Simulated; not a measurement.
# Run report: C$_{2}$H$_{6}$F$_{2}$Si, molecular dynamics (part 1 of 2)

System: C$_{2}$H$_{6}$F$_{2}$Si, SMILES FC(F)C[SiH3].
Method: UKS r2SCAN/6-31G*.

The geometry comes from this level: PBE0-D4/def2-TZVP.

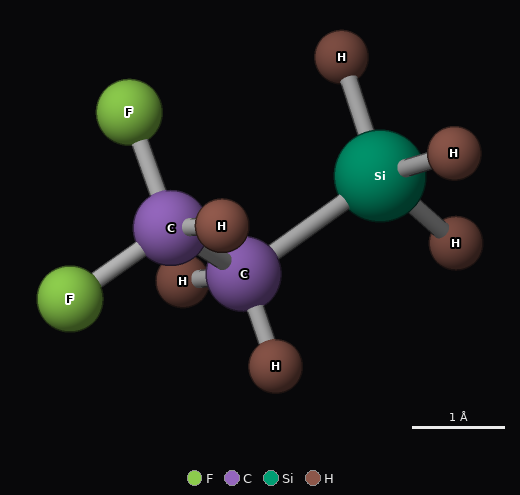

The structure as given in the input (ball-and-stick view, seen at a tilt). Bond lengths as drawn: C–C 1.50 Å, C–F 1.36 Å, C–H 1.09 to 1.10 Å, C–Si 1.89 Å and H–Si 1.48 to 1.49 Å.

Input file:
```yaml
crystal:
  periodic: [false, false, false]
  atoms:
    - {symbol: F, position_ang: [-0.634587, -0.175464, 1.902308]}
    - {symbol: C, position_ang: [0.514418, -0.433395, 1.216699]}
    - {symbol: F, position_ang: [1.040013, -1.570451, 1.750005]}
    - {symbol: C, position_ang: [0.225221, -0.614150, -0.243578]}
    - {symbol: Si, position_ang: [-0.608258, 0.871015, -1.057027]}
    - {symbol: H, position_ang: [1.215342, 0.381078, 1.429799]}
    - {symbol: H, position_ang: [1.169890, -0.812629, -0.758048]}
    - {symbol: H, position_ang: [-0.405559, -1.500303, -0.363229]}
    - {symbol: H, position_ang: [-0.605507, 0.662191, -2.527819]}
    - {symbol: H, position_ang: [-2.005162, 1.029320, -0.585527]}
    - {symbol: H, position_ang: [0.159686, 2.105685, -0.743084]}
basis:
  gaussian: {orbitals: "6-31G*"}
magnetization: {spin_polarized: true, initial_magnetization: 0}
hamiltonian: {xc: {name: r2SCAN}}
md: {timestep: 1 fs, n_steps: 50, ensemble: nvt_nose_hoover, temperature: 700, initial_velocities: maxwell_boltzmann, seed: 507}
```

Launch command:
```bash
dft run in.yaml --threads 4 --pin off --events-out ev --progress --plain --max-ram 10444MiB
```

What the program printed:
```
Functional definition: r2SCAN
  name "r2SCAN"
  cite "Furness, Kaplan, Ning, Perdew & Sun, J. Phys. Chem. Lett. 11, 8208 (2020) doi:10.1021/acs.jpclett.0c02405"
  cite "Furness, Kaplan, Ning, Perdew & Sun, J. Phys. Chem. Lett. 11, 9248 (2020) doi:10.1021/acs.jpclett.0c03077"
  parent r2scan
  parameter k0 = 0.174
  parameter k1 = 0.065
  parameter a1 = 4.9479
  exchange = r2scan_x(k0 = k0, k1 = k1, a1 = a1)
  correlation = r2scan_c
1060 factors; their error is unknown
mean field evaluation 1: about -15474.3102 eV, gradient 3.1e1 eV
mean field evaluation 2: about -15472.2349 eV, gradient 3.6e1 eV
mean field evaluation 4: about -15478.1820 eV, gradient 6.1e-1 eV
mean field evaluation 8: about -15478.0958 eV, gradient 2.3e-1 eV
mean field evaluation 16: about -15478.0960 eV, gradient 2.1e-5 eV
mean field -15478.09599546 eV, -568.8095364028 hartree, gradient 2.1e-5 eV, S^2 0.000000; 0 other end points of the search recorded, 0 dependent functions left out
the calculation of the forces begins
reference -15478.09600465 eV, -568.8095367408 hartree; 25, 25 occupied and 66, 66 virtual orbitals, 1060 factors
md step     0: t =     0.00 fs  T =   700.0 K  F+E_penalty+E_count = -15478.09599546 eV  E_kin = 0.814338 eV  conserved = -15477.28165747 eV  (31 SCF iters)
these checks for a lower state are left out or cut short: starts, cluster_reference, orbital_swaps, neighbouring_geometries, increment
1060 factors; their error is unknown
mean field -15478.02992986 eV, -568.8071085367 hartree, gradient 1.4e-5 eV, S^2 0.000000; 0 other end points of the search recorded, 0 dependent functions left out
the calculation of the forces begins
reference -15478.02993907 eV, -568.8071088754 hartree; 25, 25 occupied and 66, 66 virtual orbitals, 1060 factors
md step     1: t =     1.00 fs  T =   646.1 K  F+E_penalty+E_count = -15478.02992986 eV  E_kin = 0.751655 eV  conserved = -15477.27827671 eV  (33 SCF iters)
[... from here on the SCF iterations and repeated set-up lines of each step are left out, up to the last step ...]
md step     2: t =     2.00 fs  T =   542.1 K  F+E_penalty+E_count = -15477.90224353 eV  E_kin = 0.630701 eV  conserved = -15477.27155641 eV  (33 SCF iters)
md step     3: t =     3.00 fs  T =   462.6 K  F+E_penalty+E_count = -15477.80907468 eV  E_kin = 0.538178 eV  conserved = -15477.27094742 eV  (33 SCF iters)
md step     4: t =     4.00 fs  T =   419.0 K  F+E_penalty+E_count = -15477.76238640 eV  E_kin = 0.487492 eV  conserved = -15477.27501108 eV  (32 SCF iters)
md step     5: t =     5.00 fs  T =   369.1 K  F+E_penalty+E_count = -15477.70523720 eV  E_kin = 0.429382 eV  conserved = -15477.27606807 eV  (32 SCF iters)
md step     6: t =     6.00 fs  T =   295.5 K  F+E_penalty+E_count = -15477.61723101 eV  E_kin = 0.343763 eV  conserved = -15477.27379780 eV  (33 SCF iters)
md step     7: t =     7.00 fs  T =   223.2 K  F+E_penalty+E_count = -15477.53004767 eV  E_kin = 0.259678 eV  conserved = -15477.27082580 eV  (34 SCF iters)
md step     8: t =     8.00 fs  T =   189.7 K  F+E_penalty+E_count = -15477.48939262 eV  E_kin = 0.220650 eV  conserved = -15477.26933117 eV  (34 SCF iters)
md step     9: t =     9.00 fs  T =   212.6 K  F+E_penalty+E_count = -15477.51757722 eV  E_kin = 0.247269 eV  conserved = -15477.27106141 eV  (33 SCF iters)
md step    10: t =    10.00 fs  T =   270.2 K  F+E_penalty+E_count = -15477.58818202 eV  E_kin = 0.314292 eV  conserved = -15477.27488051 eV  (33 SCF iters)
md step    11: t =    11.00 fs  T =   317.9 K  F+E_penalty+E_count = -15477.64522724 eV  E_kin = 0.369795 eV  conserved = -15477.27675287 eV  (32 SCF iters)
md step    12: t =    12.00 fs  T =   336.9 K  F+E_penalty+E_count = -15477.66405160 eV  E_kin = 0.391914 eV  conserved = -15477.27386836 eV  (33 SCF iters)
md step    13: t =    13.00 fs  T =   361.7 K  F+E_penalty+E_count = -15477.68869770 eV  E_kin = 0.420753 eV  conserved = -15477.27015503 eV  (33 SCF iters)
md step    14: t =    14.00 fs  T =   429.7 K  F+E_penalty+E_count = -15477.76999400 eV  E_kin = 0.499894 eV  conserved = -15477.27289895 eV  (32 SCF iters)
md step    15: t =    15.00 fs  T =   511.3 K  F+E_penalty+E_count = -15477.86948022 eV  E_kin = 0.594867 eV  conserved = -15477.27815525 eV  (33 SCF iters)
md step    16: t =    16.00 fs  T =   546.5 K  F+E_penalty+E_count = -15477.91017333 eV  E_kin = 0.635751 eV  conserved = -15477.27883385 eV  (32 SCF iters)
md step    17: t =    17.00 fs  T =   521.6 K  F+E_penalty+E_count = -15477.87715381 eV  E_kin = 0.606747 eV  conserved = -15477.27572573 eV  (33 SCF iters)
md step    18: t =    18.00 fs  T =   472.7 K  F+E_penalty+E_count = -15477.81580555 eV  E_kin = 0.549884 eV  conserved = -15477.27211672 eV  (32 SCF iters)
md step    19: t =    19.00 fs  T =   444.5 K  F+E_penalty+E_count = -15477.78114220 eV  E_kin = 0.517139 eV  conserved = -15477.27104246 eV  (32 SCF iters)
md step    20: t =    20.00 fs  T =   449.4 K  F+E_penalty+E_count = -15477.78873878 eV  E_kin = 0.522779 eV  conserved = -15477.27386060 eV  (33 SCF iters)
md step    21: t =    21.00 fs  T =   453.5 K  F+E_penalty+E_count = -15477.79647392 eV  E_kin = 0.527530 eV  conserved = -15477.27775409 eV  (33 SCF iters)
md step    22: t =    22.00 fs  T =   412.3 K  F+E_penalty+E_count = -15477.74790585 eV  E_kin = 0.479588 eV  conserved = -15477.27803804 eV  (33 SCF iters)
md step    23: t =    23.00 fs  T =   326.5 K  F+E_penalty+E_count = -15477.64243151 eV  E_kin = 0.379777 eV  conserved = -15477.27318794 eV  (34 SCF iters)
md step    24: t =    24.00 fs  T =   252.5 K  F+E_penalty+E_count = -15477.55196588 eV  E_kin = 0.293778 eV  conserved = -15477.26939500 eV  (34 SCF iters)
md step    25: t =    25.00 fs  T =   231.7 K  F+E_penalty+E_count = -15477.53000472 eV  E_kin = 0.269569 eV  conserved = -15477.27224458 eV  (34 SCF iters)
md step    26: t =    26.00 fs  T =   237.0 K  F+E_penalty+E_count = -15477.53872400 eV  E_kin = 0.275733 eV  conserved = -15477.27541968 eV  (34 SCF iters)
md step    27: t =    27.00 fs  T =   231.1 K  F+E_penalty+E_count = -15477.53000996 eV  E_kin = 0.268855 eV  conserved = -15477.27424055 eV  (34 SCF iters)
md step    28: t =    28.00 fs  T =   223.0 K  F+E_penalty+E_count = -15477.51675366 eV  E_kin = 0.259388 eV  conserved = -15477.27112483 eV  (34 SCF iters)
md step    29: t =    29.00 fs  T =   249.1 K  F+E_penalty+E_count = -15477.54463827 eV  E_kin = 0.289800 eV  conserved = -15477.26933777 eV  (34 SCF iters)
md step    30: t =    30.00 fs  T =   330.3 K  F+E_penalty+E_count = -15477.63986175 eV  E_kin = 0.384228 eV  conserved = -15477.27108759 eV  (34 SCF iters)
md step    31: t =    31.00 fs  T =   443.6 K  F+E_penalty+E_count = -15477.77487247 eV  E_kin = 0.516049 eV  conserved = -15477.27560205 eV  (33 SCF iters)
md step    32: t =    32.00 fs  T =   533.8 K  F+E_penalty+E_count = -15477.88151728 eV  E_kin = 0.620995 eV  conserved = -15477.27901950 eV  (33 SCF iters)
md step    33: t =    33.00 fs  T =   561.4 K  F+E_penalty+E_count = -15477.91030756 eV  E_kin = 0.653044 eV  conserved = -15477.27772246 eV  (33 SCF iters)
md step    34: t =    34.00 fs  T =   544.9 K  F+E_penalty+E_count = -15477.88402108 eV  E_kin = 0.633925 eV  conserved = -15477.27256891 eV  (33 SCF iters)
md step    35: t =    35.00 fs  T =   542.4 K  F+E_penalty+E_count = -15477.87766980 eV  E_kin = 0.630950 eV  conserved = -15477.27120434 eV  (33 SCF iters)
md step    36: t =    36.00 fs  T =   568.3 K  F+E_penalty+E_count = -15477.91053056 eV  E_kin = 0.661173 eV  conserved = -15477.27593295 eV  (33 SCF iters)
md step    37: t =    37.00 fs  T =   572.7 K  F+E_penalty+E_count = -15477.91628431 eV  E_kin = 0.666225 eV  conserved = -15477.27881318 eV  (33 SCF iters)
md step    38: t =    38.00 fs  T =   518.2 K  F+E_penalty+E_count = -15477.84878452 eV  E_kin = 0.602849 eV  conserved = -15477.27680263 eV  (32 SCF iters)
md step    39: t =    39.00 fs  T =   424.7 K  F+E_penalty+E_count = -15477.73402998 eV  E_kin = 0.494033 eV  conserved = -15477.27272446 eV  (33 SCF iters)
md step    40: t =    40.00 fs  T =   341.2 K  F+E_penalty+E_count = -15477.63269778 eV  E_kin = 0.396917 eV  conserved = -15477.27005850 eV  (34 SCF iters)
md step    41: t =    41.00 fs  T =   300.5 K  F+E_penalty+E_count = -15477.58487252 eV  E_kin = 0.349567 eV  conserved = -15477.27092442 eV  (33 SCF iters)
md step    42: t =    42.00 fs  T =   293.1 K  F+E_penalty+E_count = -15477.57810488 eV  E_kin = 0.341015 eV  conserved = -15477.27399217 eV  (33 SCF iters)
md step    43: t =    43.00 fs  T =   283.6 K  F+E_penalty+E_count = -15477.56749778 eV  E_kin = 0.329917 eV  conserved = -15477.27577285 eV  (32 SCF iters)
md step    44: t =    44.00 fs  T =   253.2 K  F+E_penalty+E_count = -15477.52892696 eV  E_kin = 0.294605 eV  conserved = -15477.27375542 eV  (33 SCF iters)
md step    45: t =    45.00 fs  T =   229.0 K  F+E_penalty+E_count = -15477.49545200 eV  E_kin = 0.266440 eV  conserved = -15477.26959972 eV  (33 SCF iters)
md step    46: t =    46.00 fs  T =   256.1 K  F+E_penalty+E_count = -15477.52617697 eV  E_kin = 0.297938 eV  conserved = -15477.27003038 eV  (33 SCF iters)
md step    47: t =    47.00 fs  T =   328.3 K  F+E_penalty+E_count = -15477.61371241 eV  E_kin = 0.381887 eV  conserved = -15477.27511419 eV  (33 SCF iters)
md step    48: t =    48.00 fs  T =   389.7 K  F+E_penalty+E_count = -15477.68533557 eV  E_kin = 0.453405 eV  conserved = -15477.27710817 eV  (33 SCF iters)
md step    49: t =    49.00 fs  T =   412.6 K  F+E_penalty+E_count = -15477.70730503 eV  E_kin = 0.479944 eV  conserved = -15477.27469775 eV  (33 SCF iters)
these checks for a lower state are left out or cut short: starts, cluster_reference, orbital_swaps, neighbouring_geometries, increment
1060 factors; their error is unknown
mean field -15477.71144151 eV, -568.7954043058 hartree, gradient 1.3e-5 eV, S^2 0.000000; 0 other end points of the search recorded, 0 dependent functions left out
the calculation of the forces begins
reference -15477.71145081 eV, -568.7954046477 hartree; 25, 25 occupied and 66, 66 virtual orbitals, 1060 factors
1060 factors; their error is unknown
mean field evaluation 416: about -15477.7114 eV, gradient 6.2e-3 eV
mean field -15477.71144151 eV, -568.7954043058 hartree, gradient 2.1e-5 eV, S^2 0.000000; 1 other end points of the search recorded, 0 dependent functions left out
the calculation of the forces begins
reference -15477.71145081 eV, -568.7954046477 hartree; 25, 25 occupied and 66, 66 virtual orbitals, 1060 factors
md step    50: t =    50.00 fs  T =   420.7 K  F+E_penalty+E_count = -15477.71144151 eV  E_kin = 0.489377 eV  conserved = -15477.27168930 eV  (31 SCF iters)
```

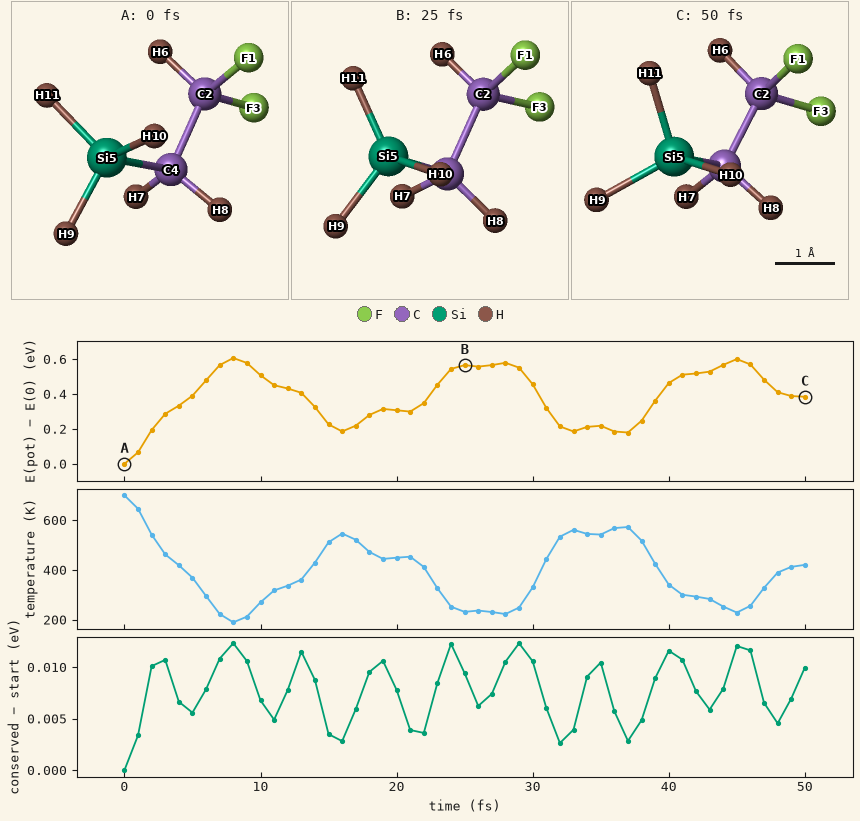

Frames of the molecular dynamics (ball-and-stick, seen at an oblique angle) above the curves, on which the letters mark them. The trajectory kept here has 51 frames over 50 fs. The temperature starts at 700 K, ranges from 190 to 700 K and averages 374 K over the second half. The potential energy ends 0.385 eV above its first value. The conserved quantity stays within 0.012 eV. After an unweighted best fit of the last frame on the first, the root-mean-square displacement is 0.39 Å, and H11 has moved furthest (0.63 Å).

```
Total energy: -15477.71145081 eV, -568.7954046477 hartree
Atom 0 at    -0.561451    -0.015098     1.778668 Å, force     0.466659     0.159854     0.348294 eV/Å
Atom 1 at     0.623104    -0.429166     1.196207 Å, force     1.036060     0.215706     1.303234 eV/Å
Atom 2 at     0.910602    -1.663860     1.752792 Å, force     0.012021     0.348267    -0.134566 eV/Å
Atom 3 at     0.353288    -0.558739    -0.241652 Å, force     1.410757    -0.348520    -1.552673 eV/Å
Atom 4 at    -0.676782     0.802603    -0.981025 Å, force    -0.713696     1.609239     0.092428 eV/Å
Atom 5 at     1.510380     0.256498     1.479742 Å, force    -1.555237    -0.685140    -0.300168 eV/Å
Atom 6 at     1.280477    -0.775412    -0.852464 Å, force    -0.689174     0.430552     0.702115 eV/Å
Atom 7 at    -0.245517    -1.437896    -0.375025 Å, force    -0.542989    -0.896274     0.085044 eV/Å
Atom 8 at    -0.028861     1.172427    -2.296958 Å, force    -0.612423    -0.285791     0.070337 eV/Å
Atom 9 at    -2.181872     0.475562    -0.920043 Å, force     0.928234    -0.065636    -0.479178 eV/Å
Atom 10 at    -0.657107     2.107659    -0.201705 Å, force     0.259788    -0.482255    -0.134866 eV/Å
Dipole moment:     0.216345    -0.002734    -0.295132 e Å
```

Trajectory as extended XYZ (Å, eV, eV/Å), 19 of the 51 frames kept, from step=0 to step=50:
```
11
Properties=species:S:1:pos:R:3:forces:R:3 step=0 time_fs=0.0 energy=-15478.09599 temperature=700.0
F    -0.6346   -0.1755    1.9023   -0.4538   0.1445   0.1500
C     0.5144   -0.4334    1.2167    0.2081   0.2077   0.0071
F     1.0400   -1.5705    1.7500    0.1937  -0.4174   0.0867
C     0.2252   -0.6141   -0.2436    0.0108   0.0369  -0.1006
Si   -0.6083    0.8710   -1.0570   -0.0555   0.0272  -0.0022
H     1.2153    0.3811    1.4298    0.0858   0.1121  -0.0293
H     1.1699   -0.8126   -0.7580    0.1197  -0.0704  -0.0779
H    -0.4056   -1.5003   -0.3632   -0.0628  -0.1279   0.0096
H    -0.6055    0.6622   -2.5278   -0.0101   0.0165  -0.0621
H    -2.0052    1.0293   -0.5855   -0.0514   0.0218   0.0016
H     0.1597    2.1057   -0.7431    0.0154   0.0490   0.0172
11
Properties=species:S:1:pos:R:3:forces:R:3 step=3 time_fs=3.0 energy=-15477.80907 temperature=462.6
F    -0.6138   -0.1650    1.8968   -1.6688   0.3046   0.7399
C     0.4864   -0.4467    1.2138    0.6414  -1.0814  -0.5583
F     1.0382   -1.5740    1.7636   -0.0907  -0.7099  -0.0693
C     0.2441   -0.5965   -0.2502   -1.5304  -1.6006  -0.3281
Si   -0.6198    0.8618   -1.0612    0.0138   1.2917   0.7157
H     1.1966    0.2931    1.3998    1.3371   1.8187   0.3547
H     1.1833   -0.8433   -0.7129    0.6876   0.0917  -0.4420
H    -0.4010   -1.5206   -0.4385    0.5656   0.9187   0.3747
H    -0.4573    0.7835   -2.5312   -0.4017  -0.2069  -0.1446
H    -2.0233    1.0705   -0.4771    0.6029  -0.3365  -0.6424
H     0.1025    2.1587   -0.7119   -0.1567  -0.4900  -0.0003
11
Properties=species:S:1:pos:R:3:forces:R:3 step=6 time_fs=6.0 energy=-15477.61723 temperature=295.5
F    -0.6005   -0.1531    1.8946   -2.2853   0.3290   1.0179
C     0.4652   -0.4652    1.2077    3.9145   1.2927  -0.0248
F     1.0359   -1.5807    1.7768   -0.3944  -0.6465  -0.2741
C     0.2539   -0.5894   -0.2595    0.1091  -1.3661  -0.7398
Si   -0.6311    0.8563   -1.0633    0.6154   1.7380   0.4629
H     1.2620    0.3280    1.3924   -0.8868  -0.3992  -0.1876
H     1.2420   -0.8631   -0.6991   -0.4801   0.5716   0.0333
H    -0.3569   -1.4761   -0.4851   -0.1721  -0.1599   0.2301
H    -0.3432    0.8872   -2.5437   -0.7142  -0.3752   0.2337
H    -1.9958    1.0840   -0.4208    0.3120  -0.4970  -0.8210
H     0.0339    2.1731   -0.6802   -0.0181  -0.4874   0.0693
```

The run behind this (11 atoms in its input) took 2.4 min of wall time on 4 threads of Arm Neoverse V2. The host was shared, so the time is rough. The program was a development build.
